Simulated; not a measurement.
# From PBEsol to G0W0: WSe2 (layers cut from the bulk crystal), part 2 of 2

Aim: the quasiparticle gap of WSe2 (layers cut from the bulk crystal), starting from PBEsol.

PBEsol, then G0W0 on it, plane waves, PAW. Known limits of the many-body steps: not at the basis limit; coarse mesh for a sheet; no spin-orbit coupling.

So far. Step 3 (Bands along the symmetry lines): The gap is indirect, with the least direct gap 0.17 eV higher.

**4. The quasiparticle correction**

G0W0 replaces the xc potential by the self-energy, built once from these orbitals. Only a window of levels is corrected, while the sums run over the empty bands that the input names. This step takes PAW set soft_1 files.

This step: G0W0 on PBEsol, plane waves, PAW; PAW set soft_1.

Contents of input.yaml:

```yaml
crystal:
  lattice:
    - [3.2404767544, 0.0, 0.0]
    - [-1.6202383772, 2.8063351897, 0.0]
    - [0.0, 0.0, 29.9]
  atoms:
    - { symbol: Se, position: [0.3333333333, 0.6666666667, 0.4437964158] }
    - { symbol: W, position: [0.6666666667, 0.3333333333, 0.5] }
    - { symbol: Se, position: [0.3333333333, 0.6666666667, 0.5562035842] }
  periodic: [true, true, false]
kpoints:
  mp_grid: { grid: [6, 6, 1] }
hamiltonian:
  xc: pbesol
  pseudopotentials: { kind: paw, paw: { folder: soft_1 }, xc_functional: pbe }
scf:
  occupations: { method: fixed }
  convergence: { dr2_threshold: 1.0e-10 }
gw:
  n_empty_bands: 361
  ecut_chi: 70.0
  qp_bands: [v2, c2]
  qp_kpoints: band_edges
  screening: { model: contour_deformation }
```

The run is started by

```sh
> dft run input.yaml --threads 2 --pin off --max-ram 92160MiB --backend cuda --events-out ev --progress --plain --runs-dir out --devices 1 --max-vram 13GiB
```

Numbers of over 12 decimals in the logs are rounded to 6 here.

What it wrote:

```text
GPUs: using 1 of 1 available (devices: 1).
[...]
GPU FFT provider: cuFFT
GPU libraries: cuBLAS 13.8.2, cuFFT 12.4.0, cuSOLVER 12.3.4
Crystal: 3 atoms, lattice volume = 271.907 Å³
Basis set: ecut = 420 eV, 5415 PW (Γ)
Bands: 28, of which v1, the nominal top of the filled ones, is band 23 counted from 1 (22 counted from 0)
Symmetry: 12 space group operations
[...]
k-points: 7 of 36 (time reversal used)
[...]
GPU buffer pool allocated for 115200 grid points (all kernels)
[...]
SCF iter  11: F=-21107.748075 eV  HF=-21107.748075 eV  |F-HF|=1.24e-10  |Δ(HF+E_count)|=  7.13e-10  Δρ=4.03e-8  dr2=9.52e-12  ethr=1.00e-12  ⟨swp⟩=17.7  Hψ=1229  notcnv=0
SCF 1 converged in 11 iterations: F = -21107.748075 eV  dr2 = 9.52e-12
[...]
NSCF: frozen V_eff on 7 k-points
the band table was solved once the SCF had ended and its energy, with any forces and stress, was formed, with the checks that follow a solve (1202 applications of the Hamiltonian). They found nothing against the state; the energy, forces and stress were not computed again (output.eigenvalues in the input reference)
[...]
G₀W₀ screening: q 1/7
[... further progress lines ...]
SCF converged after 11 iterations
Free energy (F): -21107.748075 eV
[...]
Internal energy: -21107.748075 eV  (E = F + TS)
E sigma→0 (E₀):  -21107.748075 eV
Fermi energy:    -5.104427 eV
[...]
--- Band table (eV; the first three rows and the last of 7) ---
  k-point 0: bands = [... 19 lower, -7.3968, -6.2088, -6.2088, -5.6260, -1.9586 (-1.9585°), -1.9586 (-1.9585°), -1.7862, -1.7862, ... 1 higher]
  k-point 1: bands = [... 19 lower, -6.9814, -6.8396, -6.4237, -5.7785, -2.9769, -2.4419, -2.2635, -1.3535, ... 1 higher]
  k-point 2: bands = [... 19 lower, -7.7367, -7.1632, -6.4390, -6.1803, -2.9488, -2.6479, -1.7650, -0.6890, ... 1 higher]
  k-point 6: bands = [... 19 lower, -8.8721, -8.5347, -7.5534, -5.1044, -3.2913, -2.3551, -1.4215, 0.1563, ... 1 higher]
  ° read free of the cell's end (the report's vacuum.weakly_bound_levels)
--- G₀W₀: contour deformation, 7 samples at zero and on the imaginary axis and 2 off it, 36 q-points, 361 empty bands' worth ---
  eigenvalues of the whole cell's RPA ε∞ on this k-mesh (on a slab, of 1 + 4πα/V) = 1.1804, 4.1257, 4.1257; static W/v taken at q = 0 is 0.451057
  gw.qp_kpoints: band_edges: 7 of 7 stored k-points solved, in 1 pass; an edge of the gap read off the rows below is read off those points alone
    ik  band        ε_KS         Σx   Σc(E_QP)       V_xc       Z   E_QP_lin       E_QP  E_QP is
     0    22     -6.2088   -20.1444     1.2689   -18.7922  0.7387    -6.2924    -6.2921  root
     0    23     -5.6260   -18.0455     0.9140   -16.9872  0.7348    -5.7707    -5.7702  root
     0    24     -1.9586   -13.8485    -3.7810   -18.3286  0.7370    -1.2431    -1.2595  root
     0    25     -1.9586   -13.8485    -3.7810   -18.3286  0.7370    -1.2431    -1.2595  root
     1    22     -6.4237   -17.9677     1.8676   -15.7484  0.7423    -6.7789    -6.7754  root
     1    23     -5.7785   -18.7291     1.0283   -17.5893  0.7316    -5.8901    -5.8899  root
     1    24     -2.9769   -12.6370    -3.5066   -16.7237  0.7431    -2.3869    -2.3968  root
     1    25     -2.4419   -13.6835    -3.8514   -18.2593  0.7462    -1.7014    -1.7174  root
     2    22     -6.4390   -18.3954     1.3430   -16.9112  0.7243    -6.5807    -6.5801  root
     2    23     -6.1803   -19.0904     1.6938   -17.1851  0.7373    -6.3929    -6.3918  root
     2    24     -2.9488   -13.3980    -3.7795   -17.7938  0.7357    -2.3208    -2.3325  root
     2    25     -2.6479   -15.3620    -3.9107   -19.9768  0.7264    -1.9272    -1.9438  root
     3    22     -6.1587   -17.7982     1.4146   -16.1365  0.7368    -6.4074    -6.4058  root
     3    23     -5.8752   -18.4051     1.6798   -16.4652  0.7448    -6.1370    -6.1353  root
     3    24     -2.4489   -16.6426    -4.3555   -21.7676  0.7161    -1.6571    -1.6794  root
     3    25     -2.1927   -14.4439    -4.3184   -19.4229  0.7164    -1.5137    -1.5322  root
     4    22     -6.4199   -18.3036     2.0205   -15.9216  0.7405    -6.7851    -6.7814  root
     4    23     -5.9055   -19.4625     1.1960   -18.1797  0.7291    -5.9925    -5.9923  root
     4    24     -3.4567   -12.9455    -3.3772   -16.8980  0.7450    -2.8726    -2.8813  root
     4    25     -2.5148   -14.6025    -4.0467   -19.3269  0.7256    -1.8200    -1.8370  root
     5    22     -7.1743   -18.8038     2.2986   -16.1534  0.7241    -7.5306    -7.5261  root
     5    23     -5.6191   -18.4549     0.9706   -17.3686  0.7355    -5.7350    -5.7347  root
     5    24     -2.8470   -14.5058    -3.7354   -18.8812  0.7320    -2.1942    -2.2070  root
     5    25     -2.0632   -16.0128    -4.5962   -21.3531  0.7091    -1.2933    -1.3191  root
     6    22     -7.5534   -19.5211     2.4514   -16.7542  0.7110    -7.8729    -7.8689  root
     6    23     -5.1044   -18.4766     0.5118   -17.9051  0.7367    -5.1642    -5.1641  root
     6    24     -3.2913   -15.5878    -3.6661   -19.9656  0.7331    -2.5654    -2.5796  root
     6    25     -2.3551   -12.5017    -3.9384   -17.0946  0.7428    -1.6872    -1.7007  root
```

Wall time 20 s (1 × NVIDIA H100 80GB HBM3 (shared by 6 runs) with 2 threads of AMD EPYC 7R13 (Zen 3), shared host); peak memory 1.6 GiB; 20 s of CPU time.

Numbers from this step:

```yaml
bands_summed: 384
plane_waves_in_the_screening_matrix: 353
q_points_in_the_mesh: 36
g0w0_gap_on_the_mesh: 2.283 eV
k_of_the_valence_top: 0.3333, 0.3333, 0
k_of_the_conduction_bottom: 0.1667, 0.1667, 0
starting_gap_on_the_mesh: 1.648 eV
z_at_the_valence_top: 0.7367
z_at_the_conduction_bottom: 0.7450
least_direct_g0w0_gap_on_the_computed_points: 2.585 eV
```

The gap on the mesh goes from 1.65 eV to 2.28 eV, a correction of +0.64 eV. Between the two edge states, bare exchange in place of the xc potential would open the gap by 4.52 eV, and correlation takes back 3.89 eV.

Limits: finite bands, cutoff and mesh; coarse mesh for a sheet; no spin-orbit coupling. v1 is the top filled band, c1 the lowest empty one. Levels before and after the correction, in eV, zero at the valence-band top of each column:

|  | conduction bottom | valence top |
| --- | --- | --- |
| Kohn-Sham | 1.65 | 0.00 |
| G0W0 | 2.28 | 0.00 |

|  | level | occupation | energy (eV) |
| --- | --- | --- | --- |
| Kohn-Sham | (0.167 0.167 0) v2 | 2 | -1.315 |
| Kohn-Sham | (0.167 0.167 0) v1 | 2 | -0.801 |
| Kohn-Sham | (0.167 0.167 0) c1 | 0 | 1.648 |
| Kohn-Sham | (0.167 0.167 0) c2 | 0 | 2.590 |
| Kohn-Sham | (0.333 0.333 0) v2 | 2 | -2.449 |
| Kohn-Sham | (0.333 0.333 0) v1 | 2 | 0.000 |
| Kohn-Sham | (0.333 0.333 0) c1 | 0 | 1.813 |
| Kohn-Sham | (0.333 0.333 0) c2 | 0 | 2.749 |
| G0W0 | (0.167 0.167 0) v2 | 2 | -1.617 |
| G0W0 | (0.167 0.167 0) v1 | 2 | -0.828 |
| G0W0 | (0.167 0.167 0) c1 | 0 | 2.283 |
| G0W0 | (0.167 0.167 0) c2 | 0 | 3.327 |
| G0W0 | (0.333 0.333 0) v2 | 2 | -2.705 |
| G0W0 | (0.333 0.333 0) v1 | 2 | 0.000 |
| G0W0 | (0.333 0.333 0) c1 | 0 | 2.585 |
| G0W0 | (0.333 0.333 0) c2 | 0 | 3.463 |

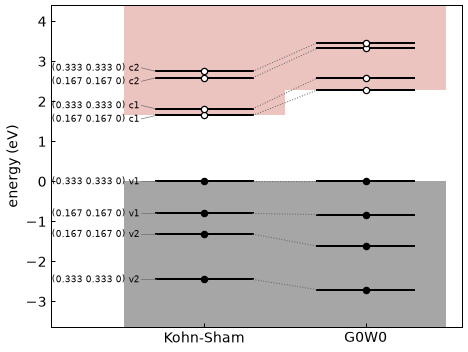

Levels before and after the correction. Shaded: valence and conduction bands. Filled marks are occupied levels, open marks empty ones.

The parts of the quasiparticle energy at the two band edges (eV; QP = start + Σx + Σc − Vxc):

| run | edge | start | Σx | Σc | Vxc | Z | QP |
| --- | --- | --- | --- | --- | --- | --- | --- |
| G0W0 | valence top | -5.10 | -18.48 | 0.51 | -17.91 | 0.74 | -5.16 |
| G0W0 | conduction bottom | -3.46 | -12.95 | -3.38 | -16.90 | 0.74 | -2.88 |

**5. Spin-orbit coupling**

The many-body steps leave out spin-orbit coupling, so its effect is taken from a two-component run, with twice the bands.

This step: DFT, PBEsol with spin-orbit coupling, plane waves, PAW; PAW set soft_1.

Contents of input.yaml:

```yaml
crystal:
  lattice:
    - [3.2404767544, 0.0, 0.0]
    - [-1.6202383772, 2.8063351897, 0.0]
    - [0.0, 0.0, 29.9]
  atoms:
    - { symbol: Se, position: [0.3333333333, 0.6666666667, 0.4437964158] }
    - { symbol: W, position: [0.6666666667, 0.3333333333, 0.5] }
    - { symbol: Se, position: [0.3333333333, 0.6666666667, 0.5562035842] }
  periodic: [true, true, false]
kpoints:
  mp_grid: { grid: [6, 6, 1] }
  band_path:
    path:
      - [0.0, 0.0, 0.0]
      - [0.5, 0.0, 0.0]
      - [0.3333333333, 0.3333333333, 0.0]
      - [0.1666666667, 0.1666666667, 0.0]
    npoints: 1
hamiltonian:
  xc: pbesol
  pseudopotentials: { kind: paw_fr, paw: { folder: soft_1 }, xc_functional: pbe }
scf:
  occupations: { method: fixed }
  n_extra_bands: 10
magnetization:
  noncollinear: true
  spin_orbit: true
output:
  eigenvalues: true
  forces: true
  stress: true
```

What it wrote:

```text
[...]
GPUs: using 1 of 1 available (devices: 1).
[...]
non-collinear run that drives no moment, with spin-orbit: no starting moment large enough to seed its density (crystal.atoms[].spin), no starting occupations that ask for one, no magnetisation constraint and no magnetic field, so the semilocal B_xc is pinned to zero
[...]
GPU FFT provider: cuFFT
GPU libraries: cuBLAS 13.8.2, cuFFT 12.4.0, cuSOLVER 12.3.4
Crystal: 3 atoms, lattice volume = 271.907 Å³
Basis set: ecut = 420 eV, 5415 PW (Γ), exchange–correlation on 48×48×400 points (8 copies of the dense FFT grid, shifted against one another)
Bands: 56, of which v1, the nominal top of the filled ones, is band 46 counted from 1 (45 counted from 0)
Symmetry: 12 space group operations + 12 with time reversal
[...]
k-points: 7 of 36 (time reversal used)
Projection manifold: j_resolved (fully-relativistic pseudo-atomic orbitals)
[...]
GPU buffer pool allocated for 115200 grid points (all kernels)
[...]
SCF iter   1: F=—  HF=-21132.588890 eV  |F-HF|=—  |Δ(HF+E_count)|=         —  Δρ=1.64e-2  dr2=1.34e0  dr2_m=0.00e0 (ungated)  ethr=2.91e-3  |M|=0.00e0 ∫|m|=0.00e0 μB  |m|>n=0.0e0 m-floor=0.0e0 τ_xc=0.0e0  β_m=0.30  ⟨swp⟩=1.9  Hψ=2468  notcnv=0  defer=35
[...]
spin=Noncollinear: Resta preconditioning applied to the charge; magnetization (m_x, m_y, m_z) channels mix plain (no charge-response kernel on spin).
SCF iter   2: F=—  HF=-21132.324578 eV  |F-HF|=—  |Δ(HF+E_count)|=   2.64e-1  Δρ=1.15e-2  dr2=3.67e-1  dr2_m=0.00e0 (ungated)  ethr=2.91e-3  |M|=0.00e0 ∫|m|=0.00e0 μB  |m|>n=0.0e0 m-floor=0.0e0 τ_xc=0.0e0  β_m=0.45  ⟨swp⟩=3.7  Hψ=592  notcnv=0  defer=36
[...]
SCF iter   9: F=-21132.193022 eV  HF=-21132.193022 eV  |F-HF|=6.13e-8  |Δ(HF+E_count)|=   3.37e-7  Δρ=2.23e-6  dr2=2.80e-8  dr2_m=0.00e0 (ungated)  ethr=2.17e-10  |M|=0.00e0 ∫|m|=0.00e0 μB  |m|>n=0.0e0 m-floor=0.0e0 τ_xc=0.0e0  ⟨swp⟩=29.1  Hψ=3426  notcnv=0
SCF 1 converged in 9 iterations: F = -21132.193022 eV  dr2 = 2.80e-8
[...]
SCF converged after 9 iterations
Magnetization: |M| = 0.0000 μB,  M = (+0.0000, +0.0000, +0.0000) μB
Absolute magnetization: 0.0000 μB (∫|m|)
  site 0: m = (+0.0000, +0.0000, +0.0000) μB, |m| = 0.0000 μB  (R = 1.04 Å)
  site 1: m = (+0.0000, +0.0000, +0.0000) μB, |m| = 0.0000 μB  (R = 1.04 Å)
  site 2: m = (+0.0000, +0.0000, +0.0000) μB, |m| = 0.0000 μB  (R = 1.04 Å)
Free energy (F): -21132.193022 eV
[...]
Internal energy: -21132.193022 eV  (E = F + TS)
E sigma→0 (E₀):  -21132.193022 eV
Fermi energy:    -4.868096 eV
[...]
--- Forces (eV/Å), atoms counted from 1 ---
  atom   1  Se    -0.00000000     0.00000000    -0.07817884
  atom   2  W      0.00000000    -0.00000000     0.00000000
  atom   3  Se    -0.00000000     0.00000000     0.07817884
  max |Σ_I F_I| component: 1.10e-16 eV/Å
--- 2D stress c σ (N/m, compression-positive) ---
        1.575893       0.000000       0.000000
        0.000000       1.575893       0.000000
        0.000000       0.000000       0.000000
  P = ½ c Tr σ = 1.5759 N/m
--- Band table (eV; the first three rows and the last of 7) ---
  k-point 0: bands = [... 42 lower, -6.0205, -6.0205, -5.5174, -5.5174, -2.1318, -2.1318, -1.8602 (-1.8602°), -1.8602 (-1.8602°), ... 6 higher]
  k-point 1: bands = [... 42 lower, -6.4004, -6.4004, -5.7181, -5.7181, -2.9788, -2.9788, -2.4270, -2.4270, ... 6 higher]
  k-point 2: bands = [... 42 lower, -6.4839, -6.4839, -6.0899, -6.0899, -2.9950, -2.9950, -2.6020, -2.6020, ... 6 higher]
  k-point 6: bands = [... 42 lower, -7.6023, -7.5248, -5.3100, -4.8681, -3.3487, -3.2925, -2.3170, -2.3140, ... 6 higher]
  ° read free of the cell's end (the report's vacuum.weakly_bound_levels)
```

Wall time 7.6 s (1 × NVIDIA H100 80GB HBM3 (shared by 6 runs) with 2 threads); peak memory 1.1 GiB.

Numbers from this step:

```
gap                             : 1.326 eV
valence top at                  : K
conduction bottom at            : k = (0.167, 0.167, 0.000)
least direct gap                : 1.519 eV
cell height                     : 29.9 Å
thickness between outer atoms   : 3.361 Å
ionisation potential (top face) : 4.868 eV
electron affinity (top face)    : 3.542 eV
```

The gap stands −0.32 eV against PBEsol.

With spin-orbit coupling the PBEsol gap goes from 1.648 eV to 1.326 eV, a change of −0.321 eV, read at the same corners and edge points and on the mesh. Added to the G0W0 gap, 2.283 eV, it gives 1.961 eV.

**6. What came out**

- PBEsol gap: 1.65 eV, indirect
- G0W0 gap on the mesh: 2.28 eV, from k = (0.333, 0.333, 0.000) to k = (0.167, 0.167, 0.000)
- with the spin-orbit change: 1.96 eV
- GW settings: 6×6×1 mesh, 361 empty bands, screening to 70 eV, PAW set soft_1 files
- known limits: not at the basis limit; coarse mesh for a sheet

**Reading.** The correction moves the gap on the mesh from 1.65 eV to 2.28 eV (+0.64 eV): the valence edge shifts by −0.06 eV and the conduction edge by +0.58 eV on the run's own scale; in a sheet such absolute shifts are far from their band limit. Z is 0.74 and 0.74 at the edges, as usual for well-defined quasiparticles. The GW step took 20 s, about 3.4 times the 6 s of the PBEsol step. The run is at finite bands, cutoff and mesh; with a second rung (167 bands and 38 eV gave 2.25 eV, 384 bands and 70 eV 2.28 eV), a line in one over the bands estimates the limit at 2.31 eV on this mesh. The mesh in the plane is coarse for a sheet; gap and any exciton binding can still move on denser ones.

[Paths, hosts, dates, memory and timing lines, banners, echoed tables and standing remarks are left out of the program output.]

[Logs are printed without paths, hosts, clocks, repeated set-up lines and the standing remarks that a program may print on its own settings, such as how far it seeks lower states.]

[Runs of the session that timed out or met a known fault of the program may be left out.]

[Cells called generated may have been cut or substituted from an entry of the Crystallography Open Database or the Materials Project.]

[Hosts, paths, dates, database ids (printed as entryN), source tags and the programs' standing remarks are cut or masked in the printed files.]
